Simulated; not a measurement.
## Geometry relaxation of Mo16S31F (part 1 of 4)

Mo16S31F (defect cell, 48 atoms in the cell), computed with DFT PBE, scalar-relativistic, plane waves, PAW, spin-polarised.

The structure derives from an entry of the Crystallography Open Database.

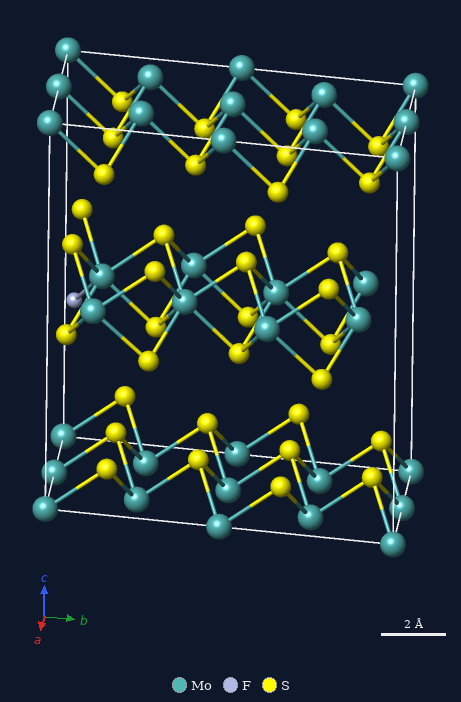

*The starting structure (ball-and-stick view of the cell of the calculation, seen at an oblique angle). An atom can appear more than once, as a periodic image.*

**Input**
```yaml
crystal:
  lattice:
    - [6.32, -1.0e-06, 0.0]
    - [0.0, 10.94656, 0.0]
    - [-1.58, -0.912213, 12.3]
  atoms:
    - { symbol: Mo, position: [0.0, 0.0, 0.0] }
    - { symbol: Mo, position: [0.5, 0.0, 0.0] }
    - { symbol: Mo, position: [0.25, 0.25, 0.0] }
    - { symbol: Mo, position: [0.3740447614, 0.1237076021, 0.4963420498], spin: 0.5 }
    - { symbol: Mo, position: [0.75, 0.25, 0.0] }
    - { symbol: Mo, position: [0.8751555725, 0.1243105622, 0.5001514769], spin: 0.5 }
    - { symbol: Mo, position: [0.5, 0.5, 0.0] }
    - { symbol: Mo, position: [0.625, 0.375, 0.5] }
    - { symbol: Mo, position: [0.0, 0.5, 0.0] }
    - { symbol: Mo, position: [0.125, 0.375, 0.5] }
    - { symbol: Mo, position: [0.75, 0.75, 0.0] }
    - { symbol: Mo, position: [0.875, 0.625, 0.5] }
    - { symbol: Mo, position: [0.25, 0.75, 0.0] }
    - { symbol: Mo, position: [0.375, 0.625, 0.5] }
    - { symbol: Mo, position: [0.1189971956, 0.8696536974, 0.4978532412], spin: 0.5 }
    - { symbol: Mo, position: [0.625, 0.875, 0.5] }
    - { symbol: F, position: [0.0975509964, 0.0314190412, 0.3735752664], spin: 0.5 }
    - { symbol: S, position: [0.5847804934, 0.0338577343, 0.3766326777] }
    - { symbol: S, position: [0.3503878904, 0.2796060443, 0.3742179214] }
    - { symbol: S, position: [0.46875, 0.15625, 0.875] }
    - { symbol: S, position: [0.8355233299, 0.2836811035, 0.3780632419] }
    - { symbol: S, position: [0.96875, 0.15625, 0.875] }
    - { symbol: S, position: [0.59375, 0.53125, 0.375] }
    - { symbol: S, position: [0.71875, 0.40625, 0.875] }
    - { symbol: S, position: [0.09375, 0.53125, 0.375] }
    - { symbol: S, position: [0.21875, 0.40625, 0.875] }
    - { symbol: S, position: [0.838950661, 0.7820583324, 0.3773662574] }
    - { symbol: S, position: [0.96875, 0.65625, 0.875] }
    - { symbol: S, position: [0.335476016, 0.7811830127, 0.3727118799] }
    - { symbol: S, position: [0.46875, 0.65625, 0.875] }
    - { symbol: S, position: [0.21875, 0.90625, 0.875] }
    - { symbol: S, position: [0.71875, 0.90625, 0.875] }
    - { symbol: S, position: [0.1498252078, 0.0536106549, 0.6208391332] }
    - { symbol: S, position: [0.656375, 0.052125, 0.6255] }
    - { symbol: S, position: [0.406375, 0.302125, 0.6255] }
    - { symbol: S, position: [0.531375, 0.177125, 0.1255] }
    - { symbol: S, position: [0.906375, 0.302125, 0.6255] }
    - { symbol: S, position: [0.031375, 0.177125, 0.1255] }
    - { symbol: S, position: [0.656375, 0.552125, 0.6255] }
    - { symbol: S, position: [0.781375, 0.427125, 0.1255] }
    - { symbol: S, position: [0.156375, 0.552125, 0.6255] }
    - { symbol: S, position: [0.281375, 0.427125, 0.1255] }
    - { symbol: S, position: [0.906375, 0.802125, 0.6255] }
    - { symbol: S, position: [0.031375, 0.677125, 0.1255] }
    - { symbol: S, position: [0.406375, 0.802125, 0.6255] }
    - { symbol: S, position: [0.531375, 0.677125, 0.1255] }
    - { symbol: S, position: [0.281375, 0.927125, 0.1255] }
    - { symbol: S, position: [0.781375, 0.927125, 0.1255] }
magnetization:
  spin_polarized: true
basis:
  ecutwfc: 420
  fft_grid_basis: typed
kpoints:
  mp_grid: { grid: [2, 1, 1] }
hamiltonian:
  xc: pbe
  pseudopotentials: { kind: paw }
scf:
  occupations: { method: gaussian, width: 0.05 }
output:
  forces: true
  stress: false
  eigenvalues: false
  bader: false
  write_density: false
  volumetric_format: npy
  populations: true
relax:
  adjacent_minimum: "off"
  max_steps: 30
  f_tol: 0.05
```

Machine: 4 threads of AMD EPYC (Zen 5), 32 GiB of memory available, shared host.

Run as:
```bash
dft run input.yaml --threads 4 --pin off --max-ram 10240MiB --backend cpu --events-out ev --progress --plain --runs-dir out
```

**What the program printed**
```
settings of this run that can trade accuracy for cost: output.eigenvalues: false. Do not mix this run's numbers with those of runs without the same settings; the input reference describes each key
Engine: dft, x86_64-unknown-linux-gnu
Pseudopotentials: kind: paw
Pseudopotential: Mo, paw, valence charge 14, recommended cutoff 420 eV (normal), Mo.paw
Pseudopotential: F, paw, valence charge 7, recommended cutoff 420 eV (normal), F.paw
Pseudopotential: S, paw, valence charge 6, recommended cutoff 420 eV (normal), S.paw
Functional definition: PBE
  parameter kappa = 0.804
  parameter beta = 0.06672455060314922
  exchange = pbe_x(kappa = kappa, mu = beta*pi^2/3)
  correlation = pbe_c(beta = beta)
Crystal: 48 atoms, lattice volume = 850.942 Å³
Basis set: ecut = 420 eV, 16681 PW (Γ), exchange–correlation on 90×150×180 points (8 copies of the dense FFT grid, shifted against one another)
Bands: 258, of which v1, the nominal top of the filled ones, is band 209 counted from 1 (208 counted from 0)
Symmetry: 1 space group operations
Space group: P1 (ITA 1), of the structure as read, at distance tolerance 9.5e-5 Å
Magnetic group: BNS 1.1 (UNI 1), of the structure as read, at distance tolerance 9.5e-5 Å
k-points: 2
Non-local potential: Mo, projectors of the file, l = 0: 3, l = 1: 2, l = 2: 2, l = 3: 1
Non-local potential: F, projectors of the file, l = 0: 2, l = 1: 2, l = 2: 1
Non-local potential: S, projectors of the file, l = 0: 2, l = 1: 2, l = 2: 2
PAW form: soft (Blöchl's): semilocal exchange-correlation on the pseudo side does not see the compensation charge
PAW one-centre angular grid: Mo, 590 points (default); XC on 64 Gauss nodes
PAW one-centre angular grid: F, 110 points (default); XC on 64 Gauss nodes
PAW one-centre angular grid: S, 110 points (default); XC on 64 Gauss nodes
Starting moments: Σ|m| = 2 μB on 4 of 48 sites
Initial wavefunctions: pseudopotential atomic-orbital guess
Functional: x = pbe(κ = 0.804, μ = 0.2195149727645171), c = pbe(β = 0.06672455060314922)
SCF iter   1: F=—  HF=-108093.671803 eV  |F-HF|=—  |Δ(HF+E_count)|=         —  Δρ=7.90e-2 (↑7.90e-2 ↓7.00e-2)  dr2=3.54e2  dr2_m=2.71e-1  M=0.178 μB ∫|m|=1.132 μB  β_m=0.30  ethr=3.10e-3  ⟨swp⟩=6.8  Hψ=4011  notcnv=0
Mixer restart at iter 1: flushing history
preconditioner: auto → Kerker (q_TF=auto, 2.423 Å⁻¹)  [metal: Δε(μ)=0.007 eV  Ē_g=8.572 eV  σ=0.050 eV  W_gap=0.07  n_scr=212 (ndim 8)  ℏωp=21.6 eV  f_vac=0.004  D(μ)=20.97/eV (n_scr^D=134)]
spin=Collinear: Kerker preconditioning applied to the charge; magnetization (m = ρ↑ − ρ↓) channel mixes plain (no charge-response kernel on spin).
SCF iter   2: F=—  HF=-108113.741593 eV  |F-HF|=—  |Δ(HF+E_count)|=    2.01e1  Δρ=2.90e-2 (↑2.90e-2 ↓2.68e-2)  dr2=8.67e1  dr2_m=1.41e-1  M=0.053 μB ∫|m|=0.978 μB  β_m=0.34  ethr=3.10e-3  ⟨swp⟩=4.5  Hψ=2715  notcnv=0  defer=146
SCF iter   3: F=—  HF=-108108.802077 eV  |F-HF|=—  |Δ(HF+E_count)|=    4.94e0  Δρ=1.59e-2 (↑1.59e-2 ↓1.59e-2)  dr2=4.13e1  dr2_m=8.90e-2  M=0.057 μB ∫|m|=0.728 μB  β_m=0.49  ethr=3.10e-3  ⟨swp⟩=2.5  Hψ=1859  notcnv=0  defer=154
SCF iter   4: F=—  HF=-108107.574684 eV  |F-HF|=—  |Δ(HF+E_count)|=    1.23e0  Δρ=6.82e-3 (↑6.53e-3 ↓6.82e-3)  dr2=1.41e1  dr2_m=1.05e-2  M=0.101 μB ∫|m|=0.483 μB  β_m=0.62  ethr=3.10e-3  ⟨swp⟩=4.2  Hψ=3054  notcnv=0  defer=162
SCF iter   5: F=—  HF=-108107.188114 eV  |F-HF|=—  |Δ(HF+E_count)|=   3.87e-1  Δρ=5.14e-3 (↑5.14e-3 ↓4.95e-3)  dr2=2.03e0  dr2_m=1.72e-3  M=0.070 μB ∫|m|=0.199 μB  β_m=0.73  ethr=3.10e-3  ⟨swp⟩=3.2  Hψ=1735  notcnv=0  defer=167
SCF iter   6: F=—  HF=-108107.168365 eV  |F-HF|=—  |Δ(HF+E_count)|=   1.97e-2  Δρ=3.09e-3 (↑3.00e-3 ↓3.09e-3)  dr2=1.57e0  dr2_m=1.45e-4  M=0.076 μB ∫|m|=0.144 μB  β_m=0.68  ethr=4.86e-4  ⟨swp⟩=4.2  Hψ=1556  notcnv=0  defer=172
SCF iter   7: F=—  HF=-108107.016073 eV  |F-HF|=—  |Δ(HF+E_count)|=         —  Δρ=1.54e-3 (↑1.51e-3 ↓1.54e-3)  dr2=5.22e-1  dr2_m=2.90e-5  M=0.075 μB ∫|m|=0.108 μB  β_m=0.68  ethr=3.76e-4  ⟨swp⟩=3.5  Hψ=1143  notcnv=0  defer=170
SCF iter   8: F=—  HF=-108106.994677 eV  |F-HF|=—  |Δ(HF+E_count)|=   2.14e-2  Δρ=1.11e-3 (↑1.03e-3 ↓1.11e-3)  dr2=2.44e-1  dr2_m=6.37e-5  M=0.074 μB ∫|m|=0.096 μB  β_m=0.84  ethr=1.25e-4  ⟨swp⟩=3.2  Hψ=1072  notcnv=0  defer=169
SCF iter   9: F=—  HF=-108107.005584 eV  |F-HF|=—  |Δ(HF+E_count)|=   1.09e-2  Δρ=1.02e-3 (↑1.01e-3 ↓1.02e-3)  dr2=1.53e-1  dr2_m=5.90e-5  M=0.088 μB ∫|m|=0.107 μB  β_m=0.72  ethr=5.85e-5  ⟨swp⟩=5.2  Hψ=1946  notcnv=0  defer=169
SCF iter  10: F=—  HF=-108106.994262 eV  |F-HF|=—  |Δ(HF+E_count)|=   1.13e-2  Δρ=4.91e-4 (↑4.91e-4 ↓4.91e-4)  dr2=4.75e-2  dr2_m=5.32e-5  M=0.100 μB ∫|m|=0.120 μB  β_m=0.84  ethr=3.68e-5  ⟨swp⟩=5.2  Hψ=1232  notcnv=0  defer=168
SCF iter  11: F=—  HF=-108106.990651 eV  |F-HF|=—  |Δ(HF+E_count)|=   3.61e-3  Δρ=3.42e-4 (↑3.41e-4 ↓3.42e-4)  dr2=2.20e-2  dr2_m=2.75e-5  M=0.120 μB ∫|m|=0.148 μB  β_m=0.75  ethr=1.14e-5  ⟨swp⟩=5.2  Hψ=1641  notcnv=0  defer=167
SCF iter  12: F=—  HF=-108106.988911 eV  |F-HF|=—  |Δ(HF+E_count)|=   1.74e-3  Δρ=2.15e-4 (↑1.84e-4 ↓2.15e-4)  dr2=1.21e-2  dr2_m=4.17e-5  M=0.139 μB ∫|m|=0.172 μB  β_m=0.81  ethr=5.27e-6  ⟨swp⟩=2.0  Hψ=1135  notcnv=0  defer=166
SCF iter  13: F=—  HF=-108106.987352 eV  |F-HF|=—  |Δ(HF+E_count)|=   1.56e-3  Δρ=1.50e-4 (↑1.38e-4 ↓1.50e-4)  dr2=4.69e-3  dr2_m=1.94e-5  M=0.165 μB ∫|m|=0.208 μB  β_m=0.82  ethr=2.90e-6  ⟨swp⟩=2.5  Hψ=1145  notcnv=0  defer=167
SCF iter  14: F=—  HF=-108106.986820 eV  |F-HF|=—  |Δ(HF+E_count)|=   5.32e-4  Δρ=1.31e-4 (↑1.25e-4 ↓1.31e-4)  dr2=1.54e-3  dr2_m=5.14e-5  M=0.200 μB ∫|m|=0.254 μB  β_m=0.89  ethr=1.13e-6  ⟨swp⟩=2.2  Hψ=1297  notcnv=0  defer=168
SCF iter  15: F=—  HF=-108106.986797 eV  |F-HF|=—  |Δ(HF+E_count)|=   2.32e-5  Δρ=1.30e-4 (↑1.17e-4 ↓1.30e-4)  dr2=9.89e-4  dr2_m=4.28e-5  M=0.235 μB ∫|m|=0.299 μB  β_m=0.87  ethr=3.69e-7  ⟨swp⟩=2.2  Hψ=1543  notcnv=0  defer=168
SCF iter  16: F=—  HF=-108106.986798 eV  |F-HF|=—  |Δ(HF+E_count)|=   9.51e-7  Δρ=9.64e-5 (↑9.64e-5 ↓8.99e-5)  dr2=4.47e-4  dr2_m=2.82e-5  M=0.260 μB ∫|m|=0.331 μB  β_m=0.87  ethr=2.37e-7  ⟨swp⟩=2.2  Hψ=1614  notcnv=0  defer=168
SCF iter  17: F=—  HF=-108106.986811 eV  |F-HF|=—  |Δ(HF+E_count)|=   1.23e-5  Δρ=6.74e-5 (↑6.74e-5 ↓5.27e-5)  dr2=1.42e-4  dr2_m=1.30e-5  M=0.284 μB ∫|m|=0.364 μB  β_m=0.91  ethr=1.07e-7  ⟨swp⟩=2.8  Hψ=1804  notcnv=0  defer=168
SCF iter  18: F=—  HF=-108106.986829 eV  |F-HF|=—  |Δ(HF+E_count)|=   1.82e-5  Δρ=4.18e-5 (↑4.02e-5 ↓4.18e-5)  dr2=1.08e-4  dr2_m=4.27e-6  M=0.293 μB ∫|m|=0.377 μB  β_m=0.84  ethr=3.41e-8  ⟨swp⟩=2.5  Hψ=1865  notcnv=0  defer=168
SCF iter  19: F=—  HF=-108106.986822 eV  |F-HF|=—  |Δ(HF+E_count)|=   6.92e-6  Δρ=2.14e-5 (↑1.70e-5 ↓2.14e-5)  dr2=1.57e-5  dr2_m=1.49e-6  M=0.297 μB ∫|m|=0.383 μB  β_m=0.85  ethr=2.60e-8  ⟨swp⟩=2.2  Hψ=1352  notcnv=0  defer=168
SCF iter  20: F=—  HF=-108106.986823 eV  |F-HF|=—  |Δ(HF+E_count)|=   8.51e-7  Δρ=1.22e-5 (↑1.19e-5 ↓1.22e-5)  dr2=1.02e-5  dr2_m=4.85e-7  M=0.300 μB ∫|m|=0.388 μB  β_m=0.92  ethr=3.77e-9  ⟨swp⟩=1.5  Hψ=2865  notcnv=0
SCF iter  21: F=-108106.986818 eV  HF=-108106.986823 eV  |F-HF|=5.08e-6  |Δ(HF+E_count)|=   3.99e-7  Δρ=9.24e-6 (↑9.24e-6 ↓8.17e-6)  dr2=6.04e-6  dr2_m=2.04e-7  M=0.303 μB ∫|m|=0.392 μB  ethr=2.45e-9  ⟨swp⟩=3.2  Hψ=2006  notcnv=0
SCF 1 converged in 21 iterations: F = -108106.986818 eV  dr2 = 6.04e-6
  greatest PAW one-centre occupation: 0.998 electrons in one spin orbital (limit 2), on the Mo atom at site 7 (counted from 0), in its partial waves of l = 0
relax step   1: F+E_penalty+E_count = -108106.98681794 eV  Δ(F+E_penalty+E_count) = +0.000e0 eV  max|allowed force component| = 1.703e0 eV/Å  Δτ_max = 0.0000 Å  (21 SCF iters, dr2 threshold 6.25e-5 eV, accepted)
Initial density: handed on by an earlier stage of this run
Starting moments: Σ|m| = 2 μB on 4 of 48 sites; this step starts from the density that it was given
Initial wavefunctions: those handed on with the density
iter 1 solved again at ethr=2.99e-4 eV; its pass at ethr=3.10e-3 eV (dr2=1.25e0 eV) is discarded
SCF iter   1: F=—  HF=-108107.766965 eV  |F-HF|=—  |Δ(HF+E_count)|=         —  Δρ=6.51e-3 (↑6.51e-3 ↓5.19e-3)  dr2=1.25e0  dr2_m=3.15e-2  M=0.001 μB ∫|m|=0.129 μB  β_m=0.30  ethr=2.99e-4  ⟨swp⟩=1.5  Hψ=3551  notcnv=0  defer=168
preconditioner: auto → Resta (q_TF=auto, 2.423 Å⁻¹)  ε∞=8.8  [insulator: Δε(μ)=0.229 eV  Ē_g=7.712 eV  σ=0.050 eV  W_gap=1.00  n_scr=212 (ndim 8)  ℏωp=21.6 eV  f_vac=0.017  D(μ)=0.06/eV (n_scr^D=0)  ε∞_Penn≈8.8]
spin=Collinear: Resta preconditioning applied to the charge; magnetization (m = ρ↑ − ρ↓) channel mixes plain (no charge-response kernel on spin).
SCF iter   2: F=—  HF=-108107.639325 eV  |F-HF|=—  |Δ(HF+E_count)|=   1.28e-1  Δρ=4.40e-3 (↑4.40e-3 ↓3.51e-3)  dr2=3.89e-1  dr2_m=1.69e-2  M=0.000 μB ∫|m|=0.104 μB  β_m=0.50  ethr=2.99e-4  ⟨swp⟩=2.0  Hψ=1173  notcnv=0  defer=168
SCF iter   3: F=—  HF=-108107.581541 eV  |F-HF|=—  |Δ(HF+E_count)|=   5.78e-2  Δρ=1.65e-3 (↑1.65e-3 ↓1.55e-3)  dr2=1.09e-1  dr2_m=2.19e-3  M=0.000 μB ∫|m|=0.052 μB  β_m=0.52  ethr=9.34e-5  ⟨swp⟩=2.0  Hψ=1640  notcnv=0  defer=168
SCF iter   4: F=—  HF=-108107.571696 eV  |F-HF|=—  |Δ(HF+E_count)|=   9.84e-3  Δρ=5.76e-4 (↑5.68e-4 ↓5.76e-4)  dr2=1.47e-2  dr2_m=1.66e-4  M=0.000 μB ∫|m|=0.026 μB  β_m=0.52  ethr=2.61e-5  ⟨swp⟩=2.0  Hψ=1654  notcnv=0  defer=168
SCF iter   5: F=—  HF=-108107.570906 eV  |F-HF|=—  |Δ(HF+E_count)|=   7.90e-4  Δρ=2.49e-4 (↑2.49e-4 ↓2.30e-4)  dr2=2.14e-3  dr2_m=1.51e-5  M=0.000 μB ∫|m|=0.014 μB  β_m=0.60  ethr=3.53e-6  ⟨swp⟩=2.0  Hψ=1467  notcnv=0  defer=168
SCF iter   6: F=—  HF=-108107.570956 eV  |F-HF|=—  |Δ(HF+E_count)|=   4.95e-5  Δρ=1.17e-4 (↑1.17e-4 ↓1.08e-4)  dr2=7.60e-4  dr2_m=4.97e-6  M=0.000 μB ∫|m|=0.008 μB  β_m=0.63  ethr=5.13e-7  ⟨swp⟩=2.0  Hψ=1610  notcnv=0  defer=168
SCF iter   7: F=—  HF=-108107.571079 eV  |F-HF|=—  |Δ(HF+E_count)|=   1.23e-4  Δρ=5.35e-5 (↑5.22e-5 ↓5.35e-5)  dr2=2.44e-4  dr2_m=1.07e-6  M=0.000 μB ∫|m|=0.004 μB  β_m=0.67  ethr=1.82e-7  ⟨swp⟩=2.0  Hψ=1658  notcnv=0  defer=168
SCF iter   8: F=—  HF=-108107.571161 eV  |F-HF|=—  |Δ(HF+E_count)|=   8.18e-5  Δρ=3.45e-5 (↑3.18e-5 ↓3.45e-5)  dr2=9.56e-5  dr2_m=3.32e-7  M=0.000 μB ∫|m|=0.002 μB  β_m=0.84  ethr=5.84e-8  ⟨swp⟩=2.0  Hψ=1802  notcnv=0  defer=168
SCF iter   9: F=-108107.571132 eV  HF=-108107.571217 eV  |F-HF|=8.48e-5  |Δ(HF+E_count)|=   5.59e-5  Δρ=3.11e-5 (↑2.92e-5 ↓3.11e-5)  dr2=9.44e-5  dr2_m=4.22e-8  M=0.000 μB ∫|m|=0.001 μB  ethr=2.29e-8  ⟨swp⟩=2.0  Hψ=3186  notcnv=0
WARN: the starting moments were not kept: the SCF closed with an absolute magnetisation of 1.0e-3 μB, where they sum to 2 μB in size (4 sites). That is at most 0.1 of that sum. Measured as dr2_m measures the in/out step, that magnetisation stands 4.0e-8 eV from none, at or under the dr2_threshold of 1.0e-4 eV: it is no larger than a step whose dr2_m would equal this threshold. The system may hold no moment; this SCF shows only that its start led to no more than that. This SCF took its magnetisation from the state that an earlier stage of the run handed on, and the starting moments (crystal.atoms[].spin, magnetization.per_species, magnetization.initial_magnetization, or on a non-collinear deck that types none of these the spinor_matrix: blocks that start its atoms; where the total moment is fixed, keep their sum and leave initial_magnetization as it is) reach it only through that state. Under a hybrid functional, moments that its semilocal warm-up loses can be held through it (magnetization.spin_locking: {lock_spins: true, release_at_the_exchange_loop: true}, refused in a deck that types no crystal.atoms[].spin or magnetization.per_species, and beside md: or magnetic_configurations:, beside output.atomic_orbital_hamiltonian at one k-point under exchange of full range, and beside output.current_voltage). To try another start, change the starting moments or, where the run itself opened from a saved state (the deck's checkpoint.read, a session's seed or a resume), run it without that state.
SCF 2 converged in 9 iterations: F = -108107.571132 eV  dr2 = 9.44e-5
[... from here on the iterations of each SCF are left out, up to the last one ...]
relax step   2: F+E_penalty+E_count = -108107.57113222 eV  Δ(F+E_penalty+E_count) = -5.843e-1 eV  max|allowed force component| = 5.621e-1 eV/Å  Δτ_max = 0.1915 Å  (9 SCF iters, dr2 threshold 1.00e-4 eV, accepted)
preconditioner: auto → Resta (q_TF=auto, 2.423 Å⁻¹)  ε∞=8.8  [insulator: Δε(μ)=0.354 eV  Ē_g=7.724 eV  σ=0.050 eV  W_gap=1.00  n_scr=212 (ndim 8)  ℏωp=21.6 eV  f_vac=0.025  D(μ)=0.00/eV (n_scr^D=0)  ε∞_Penn≈8.8]
spin=Collinear: Resta preconditioning applied to the charge; magnetization (m = ρ↑ − ρ↓) channel mixes plain (no charge-response kernel on spin).
the starting moments were not kept: the SCF closed with an absolute magnetisation of 8.1e-5 μB, where they sum to 2 μB in size (4 sites). That is at most 0.1 of that sum. Measured as dr2_m measures the in/out step, that magnetisation stands 2.9e-10 eV from none, at or under the dr2_threshold of 2.0e-5 eV: it is no larger than a step whose dr2_m would equal this threshold.
SCF 3 converged in 10 iterations: F = -108107.579638 eV  dr2 = 9.11e-6
relax step   3: F+E_penalty+E_count = -108107.57963814 eV  Δ(F+E_penalty+E_count) = -8.506e-3 eV  max|allowed force component| = 2.483e-1 eV/Å  Δτ_max = 0.1612 Å  (10 SCF iters, dr2 threshold 1.97e-5 eV, accepted)
preconditioner: auto → Resta (q_TF=auto, 2.423 Å⁻¹)  ε∞=8.8  [insulator: Δε(μ)=0.579 eV  Ē_g=7.741 eV  σ=0.050 eV  W_gap=1.00  n_scr=212 (ndim 8)  ℏωp=21.6 eV  f_vac=0.021  D(μ)=0.00/eV (n_scr^D=0)  ε∞_Penn≈8.8]
spin=Collinear: Resta preconditioning applied to the charge; magnetization (m = ρ↑ − ρ↓) channel mixes plain (no charge-response kernel on spin).
the starting moments were not kept: the SCF closed with an absolute magnetisation of 2.6e-5 μB, where they sum to 2 μB in size (4 sites). That is at most 0.1 of that sum. Measured as dr2_m measures the in/out step, that magnetisation stands 2.3e-11 eV from none, at or under the dr2_threshold of 6.7e-6 eV: it is no larger than a step whose dr2_m would equal this threshold.
SCF 4 converged in 11 iterations: F = -108107.632360 eV  dr2 = 2.01e-6
```

Time and hardware: the run behind this (48 atoms in its input) needed 67 s (wall time) on 4 threads of AMD EPYC 9R45 (Zen 5). The machine was shared, and the program was a development build.
